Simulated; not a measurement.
## EuSn3: which magnetic order is lowest

Wanted: the moments of EuSn3 and the energy of each order that was tried.

Calculated with an electronic-structure code; PBE with U = 6 eV on Eu f; plane-wave spin-polarised DFT, collinear, default PAW files, self-consistent single point.

### 1. Starting point

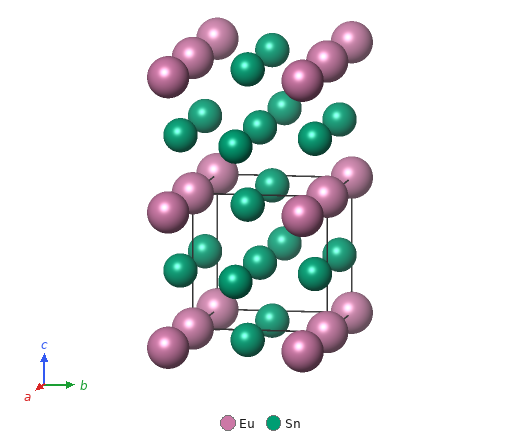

The starting structure, seen slightly off an axis (europium pink, tin teal). 2×1×2 cells are drawn. Some periodic images of atoms are drawn too.

### 2. Start 1: ferro +

A self-consistent run from these starting moments shows which magnetic state they lead to.

All moments start parallel, the simplest order.

input.yaml

```yaml
crystal:
  lattice:
    - [4.7644144033, 0.0, 0.0]
    - [0.0, 4.7644144033, 0.0]
    - [0.0, 0.0, 4.7644144033]
  atoms:
    - { symbol: Eu, position: [0.0, 0.0, 0.0], spin: 7.0 }
    - { symbol: Sn, position: [0.0, 0.5, 0.5] }
    - { symbol: Sn, position: [0.5, 0.5, 0.0] }
    - { symbol: Sn, position: [0.5, 0.0, 0.5] }
magnetization:
  spin_polarized: true
kpoints:
  mp_grid: { grid: [8, 8, 8] }
hamiltonian:
  xc: pbe
  hubbard: { sites: [{ species: Eu, l: f, u_eff: 6.0 }] }
scf:
  occupations: { method: fermi_dirac, width: 0.15 }
  lower_state_search: "off"
checkpoint:
  write: ground.run
  compress: false
  write_wavefunctions: false
  write_every: 100000
```

Command:

```bash
$ dft run input.yaml --threads 2 --pin off --max-ram 5120MiB --backend cpu --events-out ev --progress --plain --runs-dir out
```

Numbers of over 12 decimals in the logs are rounded to 6 here.

What it wrote:

```text
Eu: projections on atomic orbitals take those of the free atom [Kr 4d10] 4f7 5s2 5p6 5d0 6s2, of charge +0.00 (hamiltonian.pseudopotentials.projection_atoms); the dataset's partial waves leave at most 1.0e-3 of an orbital's norm unspanned inside its sphere
Sn: projections on atomic orbitals take those of the free atom [Kr] 4d10 5s2 5p2, of charge +0.00 (hamiltonian.pseudopotentials.projection_atoms); the dataset's partial waves leave at most 5.0e-6 of an orbital's norm unspanned inside its sphere
band count auto-derived: 41, from the close of a first SCF at 40 (N_el = 59.0; filled up to band 30; 40 by the electrons, moments and atoms)
Engine: dft, aarch64-unknown-linux-gnu
Pseudopotentials: kind: paw
Pseudopotential: Eu, paw, valence charge 17, recommended cutoff 420 eV (normal), Eu.paw
Pseudopotential: Sn, paw, valence charge 14, recommended cutoff 420 eV (normal), Sn.paw
Functional definition: PBE
  parameter kappa = 0.804
  parameter beta = 0.066725
  exchange = pbe_x(kappa = kappa, mu = beta*pi^2/3)
  correlation = pbe_c(beta = beta)
Crystal: 4 atoms, lattice volume = 108.151 Å³
Basis set: ecut = 420 eV, 2103 PW (Γ)
Bands: 40, of which v1, the nominal top of the filled ones, is band 30 counted from 1 (29 counted from 0)
Symmetry: 48 space group operations
Space group: Pm-3m (ITA 221), of the structure as read, at distance tolerance 4.8e-5 Å
Magnetic group: BNS 221.92 (UNI 1594), of the structure as read, at distance tolerance 4.8e-5 Å
k-points: 35 of 512
Non-local potential: Eu, projectors of the file, l = 0: 3, l = 1: 2, l = 2: 2, l = 3: 3
Non-local potential: Sn, projectors of the file, l = 0: 2, l = 1: 2, l = 2: 2, l = 3: 2
PAW form: soft (Blöchl's): semilocal exchange-correlation on the pseudo side does not see the compensation charge
PAW one-centre angular grid: Eu, 590 points (default); XC on 64 Gauss nodes
PAW one-centre angular grid: Sn, 590 points (default); XC on 64 Gauss nodes
Initial density: superposition of atomic densities (chi_scale 0.1, normalization cell)
Starting moments: Σ|m| = 7 μB on 1 of 4 sites
Initial wavefunctions: pseudopotential atomic-orbital guess
Functional: x = pbe(κ = 0.804, μ = 0.219515), c = pbe(β = 0.066725)
SCF iter   1: F=—  HF=-26839.253906 eV  |F-HF|=—  |Δ(HF+E_count)|=         —  Δρ=1.95e-1 (↑1.95e-1 ↓1.49e-1)  dr2=4.07e0  dr2_m=2.92e1  M=7.402 μB ∫|m|=7.554 μB  β_m=1.00  ethr=3.10e-3  ⟨swp⟩=6.2  Hψ=11086  notcnv=0
preconditioner: auto → Kerker (q_TF=auto, 2.466 Å⁻¹)  [metal: Δε(μ)=0.075 eV  Ē_g=17.532 eV  σ=0.150 eV  W_gap=0.12  n_scr=26 (ndim 8)  ℏωp=27.0 eV  f_vac=0.000  D(μ)=1.73/eV (n_scr^D=6)]
spin=Collinear: Kerker preconditioning applied to the charge; magnetization (m = ρ↑ − ρ↓) channel mixes plain (no charge-response kernel on spin).
SCF iter   2: F=—  HF=-26833.900505 eV  |F-HF|=—  |Δ(HF+E_count)|=    5.35e0  Δρ=3.40e-2 (↑3.40e-2 ↓1.44e-2)  dr2=1.42e0  dr2_m=4.89e-1  M=7.145 μB ∫|m|=7.313 μB  β_m=1.00  ethr=3.10e-3  ⟨swp⟩=3.5  Hψ=7905  notcnv=0
SCF iter   3: F=—  HF=-26835.325819 eV  |F-HF|=—  |Δ(HF+E_count)|=    1.43e0  Δρ=5.69e-3 (↑5.69e-3 ↓4.05e-3)  dr2=2.28e-1  dr2_m=2.65e-3  M=7.057 μB ∫|m|=7.194 μB  β_m=1.00  ethr=2.41e-3  ⟨swp⟩=3.9  Hψ=6581  notcnv=0  defer=116
SCF iter   4: F=—  HF=-26837.793792 eV  |F-HF|=—  |Δ(HF+E_count)|=    2.47e0  Δρ=1.92e-3 (↑1.80e-3 ↓1.92e-3)  dr2=7.34e-3  dr2_m=2.10e-3  M=7.041 μB ∫|m|=7.158 μB  β_m=0.30  ethr=3.86e-4  ⟨swp⟩=3.2  Hψ=5994  notcnv=0  defer=124
SCF iter   5: F=—  HF=-26839.343773 eV  |F-HF|=—  |Δ(HF+E_count)|=    1.55e0  Δρ=3.21e-3 (↑2.69e-3 ↓3.21e-3)  dr2=2.47e-3  dr2_m=7.47e-3  M=7.034 μB ∫|m|=7.147 μB  β_m=0.30  ethr=1.24e-5  ⟨swp⟩=2.6  Hψ=6324  notcnv=0  defer=133
Mixer restart at iter 5: flushing history
spin-set hold released at iteration 5 (site moments contracting): the magnetisation degrees of freedom join the quasi-Newton model from the next iteration; the mixer history was flushed
SCF iter   6: F=—  HF=-26840.018475 eV  |F-HF|=—  |Δ(HF+E_count)|=   6.75e-1  Δρ=3.48e-3 (↑2.94e-3 ↓3.48e-3)  dr2=1.59e-3  dr2_m=9.49e-3  M=7.032 μB ∫|m|=7.142 μB  β_m=0.63  ethr=4.19e-6  ⟨swp⟩=2.6  Hψ=5726  notcnv=0  defer=128
SCF iter   7: F=—  HF=-26840.740499 eV  |F-HF|=—  |Δ(HF+E_count)|=   7.22e-1  Δρ=2.11e-3 (↑2.11e-3 ↓1.21e-3)  dr2=1.01e-3  dr2_m=2.69e-3  M=7.028 μB ∫|m|=7.132 μB  β_m=0.81  ethr=2.70e-6  ⟨swp⟩=4.0  Hψ=7886  notcnv=0  defer=122
SCF iter   8: F=—  HF=-26840.742671 eV  |F-HF|=—  |Δ(HF+E_count)|=   2.17e-3  Δρ=6.59e-4 (↑6.59e-4 ↓3.30e-4)  dr2=7.67e-4  dr2_m=5.93e-5  M=7.033 μB ∫|m|=7.138 μB  β_m=0.70  ethr=1.71e-6  ⟨swp⟩=2.1  Hψ=5043  notcnv=0  defer=123
SCF iter   9: F=—  HF=-26840.742378 eV  |F-HF|=—  |Δ(HF+E_count)|=   2.93e-4  Δρ=4.69e-4 (↑4.69e-4 ↓1.22e-4)  dr2=1.62e-4  dr2_m=7.75e-5  M=7.030 μB ∫|m|=7.135 μB  β_m=0.62  ethr=1.30e-6  ⟨swp⟩=2.0  Hψ=5031  notcnv=0  defer=123
SCF iter  10: F=—  HF=-26840.742331 eV  |F-HF|=—  |Δ(HF+E_count)|=   4.68e-5  Δρ=1.13e-4 (↑1.13e-4 ↓5.99e-5)  dr2=1.97e-5  dr2_m=5.28e-6  M=7.031 μB ∫|m|=7.136 μB  β_m=0.81  ethr=2.74e-7  ⟨swp⟩=2.0  Hψ=4005  notcnv=0  defer=123
SCF iter  11: F=—  HF=-26840.742329 eV  |F-HF|=—  |Δ(HF+E_count)|=   2.27e-6  Δρ=2.81e-5 (↑2.81e-5 ↓1.22e-5)  dr2=1.57e-6  dr2_m=2.39e-7  M=7.031 μB ∫|m|=7.136 μB  β_m=0.90  ethr=3.34e-8  ⟨swp⟩=2.0  Hψ=4775  notcnv=0  defer=124
SCF iter  12: F=—  HF=-26840.742329 eV  |F-HF|=—  |Δ(HF+E_count)|=   1.38e-9  Δρ=5.78e-6 (↑5.78e-6 ↓4.74e-6)  dr2=1.75e-7  dr2_m=2.27e-9  M=7.031 μB ∫|m|=7.136 μB  β_m=0.95  ethr=2.66e-9  ⟨swp⟩=2.0  Hψ=3990  notcnv=0  defer=124
SCF iter  13: F=-26840.742329 eV  HF=-26840.742329 eV  |F-HF|=3.07e-9  |Δ(HF+E_count)|=   1.22e-8  Δρ=1.81e-6 (↑1.81e-6 ↓1.02e-6)  dr2=3.05e-9  dr2_m=1.22e-9  M=7.031 μB ∫|m|=7.136 μB  ethr=1.69e-10  ⟨swp⟩=9.4  Hψ=10898  notcnv=0
SCF 1, on 40 bands, converged in 13 iterations: F = -26840.742329 eV; the run's SCF on all bands comes behind
  greatest PAW one-centre occupation: 1.000 electrons in one spin orbital (limit 2), on the Eu atom at site 0 (counted from 0), in its partial waves of l = 0
The result of the SCF on 40 bands, without forces or a stress, told ahead of the SCF on all bands, whose result is the run's:
SCF converged after 13 iterations
Magnetization: 7.0310 μB (33.0155 up, 25.9845 down)
Absolute magnetization: 7.1343 μB (∫|ρ↑−ρ↓|, with the PAW one-centre terms)
Spin contamination: 0.1065 ħ² per cell (⟨S²⟩ above its minimum at these occupations)
Per-site moments (μB) at R_I (Å): [(6.918599, 1.389692), (-0.00635035, 1.389692), (-0.00635035, 1.389692), (-0.00635035, 1.389692)]
Free energy (F): -26840.742329 eV
Harris-Foulkes:  -26840.742329 eV  (|F-HF|=3.07e-9)
Internal energy: -26840.621524 eV  (E = F + TS)
E sigma→0 (E₀):  -26840.681926 eV
Entropy (-TS):   -0.120805 eV (-30.201 meV/atom)
Fermi energy:    11.849481 eV
--- Per-component energies (eV) ---
  E_band       = -201.782977
  E_kinetic    = 914.003257
  E_local      = -4221.590387  (includes V_loc(G=0)·N_el)
  E_nonlocal   = 378.788332
  E_hartree    = 2264.656795
  E_xc         = -1326.843561
  E_vxc        = -493.576864  (∫ρ·V_xc dr)
  E_hubbard    = 0.208069  (on-site DFT+U / exact-exchange correction)
  E_vhub       = -20.448687  (the Hubbard potential's part of the band-sum identity)
  E_paw        = -18797.326658  (= ΣΔE_a)
  E_vpaw       = -1288.268258  (= ΣTr[D̂ρ^β])
  E_aug_tail   = -0.000001  (compensation charges beyond the density's cutoff)
  E_ewald      = -6052.517369
  E_smearing   = -0.120805  (= −TS)
  E_closure    = 0.000000  (closes the sum)
  Σ components = -26840.742329   (vs F -26840.742329, Δ=0.00e0)
--- Band table (eV; the first three rows and the last of 70) ---
  k-point 0 ↑: bands = [... 26 lower, 9.6453, 9.6453, 9.7113, 10.0408, 10.0408, 10.0408, 13.7771, 14.1043, ... 6 higher]
  k-point 1 ↑: bands = [... 26 lower, 9.6500, 9.6598, 9.7095, 10.0253, 10.0253, 10.1599, 12.9048, 13.2297, ... 6 higher]
  k-point 2 ↑: bands = [... 26 lower, 9.6605, 9.7050, 9.7122, 9.9662, 9.9662, 10.6566, 11.7236, 12.5905, ... 6 higher]
  k-point 34 ↓: bands = [... 26 lower, 14.0305, 16.6860, 16.6860, 17.3803, 17.3803, 17.3803, 17.4733, 17.4733, ... 6 higher]
Bands: 41, of which v1, the nominal top of the filled ones, is band 30 counted from 1 (29 counted from 0)
Initial density: handed on by an earlier stage of this run
Starting moments: Σ|m| = 7 μB on 1 of 4 sites; this step starts from the density that it was given
iter 1 solved again at ethr=6.84e-8 eV; its pass at ethr=3.10e-3 eV (dr2=4.03e-5 eV) is discarded
SCF iter   1: F=—  HF=-26840.742329 eV  |F-HF|=—  |Δ(HF+E_count)|=         —  Δρ=1.70e-6 (↑1.70e-6 ↓1.23e-6)  dr2=3.16e-9  dr2_m=1.18e-9  M=7.031 μB ∫|m|=7.136 μB  β_m=0.30  ethr=6.84e-8  ⟨swp⟩=3.9  Hψ=22196  notcnv=0
eigensolver tolerance schedule: the retry pair's looser diagonalisation over-reported the residual by 12779.01 of it (diagonalisation noise at 0.39 of the residual, at the tolerance the schedule requests for it); recorded, not acted on — ethr = c·dr2/N_el stays at c = 1.0e-1
preconditioner: auto → Kerker (q_TF=auto, 2.466 Å⁻¹)  [metal: Δε(μ)=0.024 eV  Ē_g=18.946 eV  σ=0.150 eV  W_gap=0.04  n_scr=26 (ndim 8)  ℏωp=27.0 eV  f_vac=0.000  D(μ)=1.55/eV (n_scr^D=6)]
spin=Collinear: Kerker preconditioning applied to the charge; magnetization (m = ρ↑ − ρ↓) channel mixes plain (no charge-response kernel on spin).
SCF iter   2: F=-26840.742329 eV  HF=-26840.742329 eV  |F-HF|=7.49e-10  |Δ(HF+E_count)|=   9.68e-9  Δρ=1.25e-6 (↑1.25e-6 ↓6.23e-7)  dr2=1.45e-9  dr2_m=6.01e-10  M=7.031 μB ∫|m|=7.136 μB  ethr=5.35e-12  ⟨swp⟩=9.7  Hψ=13577  notcnv=0
SCF 2 converged in 2 iterations: F = -26840.742329 eV  dr2 = 1.45e-9
SCF converged after 15 iterations (13 of them on 40 bands)
Magnetization: 7.0310 μB (33.0155 up, 25.9845 down)
Absolute magnetization: 7.1343 μB (∫|ρ↑−ρ↓|, with the PAW one-centre terms)
Spin contamination: 0.1065 ħ² per cell (⟨S²⟩ above its minimum at these occupations)
Per-site moments (μB) at R_I (Å): [(6.918598, 1.389692), (-0.00635011, 1.389692), (-0.00635011, 1.389692), (-0.00635011, 1.389692)]
Free energy (F): -26840.742329 eV
Harris-Foulkes:  -26840.742329 eV  (|F-HF|=7.49e-10)
Internal energy: -26840.621524 eV  (E = F + TS)
E sigma→0 (E₀):  -26840.681926 eV
Entropy (-TS):   -0.120805 eV (-30.201 meV/atom)
Fermi energy:    11.849483 eV
--- Per-component energies (eV) ---
  E_band       = -201.782173
  E_kinetic    = 914.003514
  E_local      = -4221.589591  (includes V_loc(G=0)·N_el)
  E_nonlocal   = 378.788109
  E_hartree    = 2264.655879
  E_xc         = -1326.843621
  E_vxc        = -493.576948  (∫ρ·V_xc dr)
  E_hubbard    = 0.208069  (on-site DFT+U / exact-exchange correction)
  E_vhub       = -20.448695  (the Hubbard potential's part of the band-sum identity)
  E_paw        = -18797.326510  (= ΣΔE_a)
  E_vpaw       = -1288.267995  (= ΣTr[D̂ρ^β])
  E_aug_tail   = -0.000001  (compensation charges beyond the density's cutoff)
  E_ewald      = -6052.517369
  E_smearing   = -0.120805  (= −TS)
  E_closure    = -0.000000  (closes the sum)
  Σ components = -26840.742329   (vs F -26840.742329, Δ=0.00e0)
--- Band table (eV; the first three rows and the last of 70) ---
  k-point 0 ↑: bands = [... 26 lower, 9.6453, 9.6453, 9.7113, 10.0408, 10.0408, 10.0408, 13.7771, 14.1043, ... 7 higher]
  k-point 1 ↑: bands = [... 26 lower, 9.6500, 9.6598, 9.7095, 10.0253, 10.0253, 10.1599, 12.9048, 13.2297, ... 7 higher]
  k-point 2 ↑: bands = [... 26 lower, 9.6605, 9.7050, 9.7122, 9.9662, 9.9662, 10.6567, 11.7236, 12.5905, ... 7 higher]
  k-point 34 ↓: bands = [... 26 lower, 14.0305, 16.6860, 16.6860, 17.3803, 17.3803, 17.3803, 17.4733, 17.4733, ... 7 higher]
Occupation matrices written to <dir>
```

Wall time 39 s (2 threads of Arm Neoverse N1, shared host); peak memory 0.58 GiB.

The column dr2 measures how far the density is from self-consistency, as an energy; F and HF (Harris–Foulkes) agree once it is small.

Site moment by atom:

```
atom  site moment (μB)
 Eu1              6.92
 Sn2             -0.01
 Sn3             -0.01
 Sn4             -0.01
```

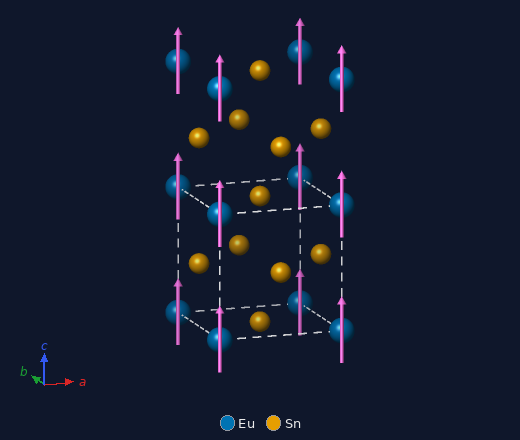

Site moment as arrows, the longest 6.92 μB. Up and down stand for the sign. Arrows give size and sign along the axis of quantisation, drawn up and down the page. 1×1×2 cells are drawn. Some periodic images of atoms are drawn too.

The run ends ferromagnetic, with moments up to 6.92 μB.

### 3. Start 2: antiferro q=(1/2,1/2,1/2) +−

Wavevectors q are in fractions of the reciprocal vectors of the first cell as typed.

Now an order with opposed moments, at the same cutoff and smearing.

This order needs a doubled cell of 8 atoms.

input.yaml, the sections that differ from step 2:

```yaml
crystal:
  lattice:
    - [9.5288288066, 0.0, 0.0]
    - [4.7644144033, 4.7644144033, 0.0]
    - [4.7644144033, 0.0, 4.7644144033]
  atoms:
    - { symbol: Eu, position: [0.0, 0.0, 0.0], spin: 7.0 }
    - { symbol: Eu, position: [0.5, 0.0, 0.0], spin: -7.0 }
    - { symbol: Sn, position: [0.5, 0.5, 0.5] }
    - { symbol: Sn, position: [0.0, 0.5, 0.5] }
    - { symbol: Sn, position: [0.0, 0.5, 0.0] }
    - { symbol: Sn, position: [0.5, 0.5, 0.0] }
    - { symbol: Sn, position: [0.0, 0.0, 0.5] }
    - { symbol: Sn, position: [0.5, 0.0, 0.5] }
kpoints:
  mp_grid: { grid: [4, 8, 8] }
# magnetization, hamiltonian, scf, checkpoint: as in step 2
```

What it wrote:

```text
[...]
Crystal: 8 atoms, lattice volume = 216.301 Å³
Basis set: ecut = 420 eV, 4279 PW (Γ)
Bands: 80, of which v1, the nominal top of the filled ones, is band 59 counted from 1 (58 counted from 0)
Symmetry: 48 space group operations
[...]
k-points: 19 of 256
[...]
Starting moments: Σ|m| = 14 μB on 2 of 8 sites
Starting magnetic order: antiferromagnet; a translation exchanges its spin sublattices: spin-degenerate at every k-point
[...]
SCF iter   1: F=—  HF=-53678.633814 eV  |F-HF|=—  |Δ(HF+E_count)|=         —  Δρ=1.74e-1 (↑1.74e-1 ↓1.74e-1)  dr2=8.28e0  dr2_m=5.85e1  M=0.000 μB ∫|m|=15.273 μB  β_m=1.00  ethr=3.10e-3  ⟨swp⟩=6.5  Hψ=6250  notcnv=0
[...]
SCF iter  10: F=—  HF=-53681.432391 eV  |F-HF|=—  |Δ(HF+E_count)|=   6.24e-2  Δρ=2.65e-4 (↑2.65e-4 ↓2.65e-4)  dr2=3.50e-5  dr2_m=1.29e-4  M=0.000 μB ∫|m|=14.366 μB  β_m=0.30  ethr=2.74e-7  ⟨swp⟩=3.0  Hψ=2643  notcnv=0  defer=64
[...]
spin-set hold released at iteration 10 (settled: charge residual and site-moment steps within their bounds): the magnetisation degrees of freedom join the quasi-Newton model from the next iteration; the mixer history was flushed
SCF iter  11: F=—  HF=-53681.463040 eV  |F-HF|=—  |Δ(HF+E_count)|=   3.06e-2  Δρ=2.14e-4 (↑2.14e-4 ↓2.14e-4)  dr2=4.72e-5  dr2_m=7.83e-5  M=0.000 μB ∫|m|=14.367 μB  β_m=0.65  ethr=2.97e-8  ⟨swp⟩=3.5  Hψ=3694  notcnv=0  defer=64
[...]
SCF iter  15: F=-53681.494269 eV  HF=-53681.494269 eV  |F-HF|=1.76e-8  |Δ(HF+E_count)|=   3.73e-7  Δρ=1.64e-6 (↑1.64e-6 ↓1.64e-6)  dr2=2.92e-8  dr2_m=2.10e-9  M=0.000 μB ∫|m|=14.364 μB  ethr=8.47e-11  ⟨swp⟩=15.8  Hψ=9862  notcnv=0
SCF 1, on 80 bands, converged in 15 iterations: F = -53681.494269 eV; the run's SCF on all bands comes behind
[...]
SCF converged after 15 iterations
Magnetization: 0.0000 μB (59.0000 up, 59.0000 down)
Absolute magnetization: 14.3668 μB (∫|ρ↑−ρ↓|, with the PAW one-centre terms)
[...]
Per-site moments (μB) at R_I (Å): [(6.932953, 1.389692), (-6.932953, 1.389692), (1.596244052289243e-16, 1.389692), (-1.596244052289243e-16, 1.389692), (2.1022920947789518e-17, 1.389692), (-2.1022920947789518e-17, 1.389692), (6.125041455591884e-16, 1.389692), (-6.125041455591884e-16, 1.389692)]
Free energy (F): -53681.494269 eV
[...]
Internal energy: -53681.253043 eV  (E = F + TS)
E sigma→0 (E₀):  -53681.373656 eV
Entropy (-TS):   -0.241226 eV (-30.153 meV/atom)
Fermi energy:    11.848721 eV
[...]
--- Band table (eV; the first three rows and the last of 38) ---
  k-point 0 ↑: bands = [... 55 lower, 9.9341, 9.9341, 9.9341, 13.6069, 13.9605, 13.9605, 13.9605, 14.0652, ... 17 higher]
  k-point 1 ↑: bands = [... 55 lower, 9.9327, 9.9327, 10.0532, 12.8945, 13.2513, 13.2513, 13.9725, 14.4331, ... 17 higher]
  k-point 2 ↑: bands = [... 55 lower, 9.9602, 9.9602, 10.6263, 11.7322, 12.5987, 12.5987, 14.5356, 14.6039, ... 17 higher]
  k-point 18 ↓: bands = [... 55 lower, 10.3917, 10.3917, 11.5298, 11.7074, 12.4906, 12.4906, 12.6474, 12.6474, ... 17 higher]
Bands: 82, of which v1, the nominal top of the filled ones, is band 59 counted from 1 (58 counted from 0)
[...]
SCF iter   3: F=-53681.494269 eV  HF=-53681.494269 eV  |F-HF|=1.33e-9  |Δ(HF+E_count)|=   8.42e-9  Δρ=8.78e-7 (↑8.78e-7 ↓8.78e-7)  dr2=3.03e-9  dr2_m=9.31e-10  M=0.000 μB ∫|m|=14.364 μB  ethr=7.32e-12  ⟨swp⟩=1.6  Hψ=4423  notcnv=0
SCF 2 converged in 3 iterations: F = -53681.494269 eV  dr2 = 3.03e-9
SCF converged after 18 iterations (15 of them on 80 bands)
Magnetization: 0.0000 μB (59.0000 up, 59.0000 down)
Absolute magnetization: 14.3669 μB (∫|ρ↑−ρ↓|, with the PAW one-centre terms)
[...]
Per-site moments (μB) at R_I (Å): [(6.932973, 1.389692), (-6.932973, 1.389692), (-2.3352396546029873e-16, 1.389692), (2.3352396546029873e-16, 1.389692), (-1.733168404859541e-16, 1.389692), (1.733168404859541e-16, 1.389692), (8.672470148229084e-16, 1.389692), (-8.672470148229084e-16, 1.389692)]
Free energy (F): -53681.494269 eV
[...]
Internal energy: -53681.253044 eV  (E = F + TS)
E sigma→0 (E₀):  -53681.373656 eV
Entropy (-TS):   -0.241225 eV (-30.153 meV/atom)
Fermi energy:    11.848717 eV
[...]
--- Band table (eV; the first three rows and the last of 38) ---
  k-point 0 ↑: bands = [... 55 lower, 9.9339, 9.9339, 9.9339, 13.6069, 13.9605, 13.9605, 13.9605, 14.0652, ... 19 higher]
  k-point 1 ↑: bands = [... 55 lower, 9.9326, 9.9326, 10.0531, 12.8945, 13.2513, 13.2513, 13.9725, 14.4331, ... 19 higher]
  k-point 2 ↑: bands = [... 55 lower, 9.9601, 9.9601, 10.6263, 11.7322, 12.5987, 12.5987, 14.5356, 14.6039, ... 19 higher]
  k-point 18 ↓: bands = [... 55 lower, 10.3916, 10.3916, 11.5298, 11.7074, 12.4906, 12.4906, 12.6474, 12.6474, ... 19 higher]
Occupation matrices written to <dir>
```

Run time: 64 s. Hardware: 2 threads; peak memory 0.98 GiB; 2.1 min of CPU time.

Site moment by atom:

```
atom  site moment (μB)
 Eu1              6.93
 Eu2             -6.93
 Sn3              0.00
 Sn4              0.00
 Sn5              0.00
 Sn6              0.00
 Sn7              0.00
 Sn8              0.00
```

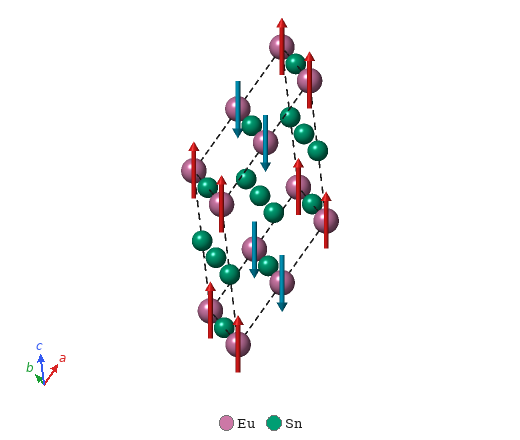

Site moment as arrows, the longest 6.93 μB. Up and down stand for the sign. Arrows give size and sign along the axis of quantisation, drawn up and down the page. The two directions have two colours. Some periodic images of atoms are drawn too.

The run ends antiferromagnetic, with moments up to 6.93 μB, 1.20 meV an atom below the first run in free energy.

(Part 1 of 2 ends here.)

[Logs and program files are shortened in this print: banners, set-up blocks, solver, clock and traceback lines can be left out without a mark of their own.]

[Logs are printed without paths, hosts, clocks, repeated set-up lines and the standing remarks that a program may print on its own settings, such as how far it seeks lower states.]

[Hosts, paths, dates, database ids (printed as entryN), source tags and the programs' standing remarks are cut or masked in the printed files.]

[Where a cell is said to come from a database of computed structures, the database is the Materials Project.]
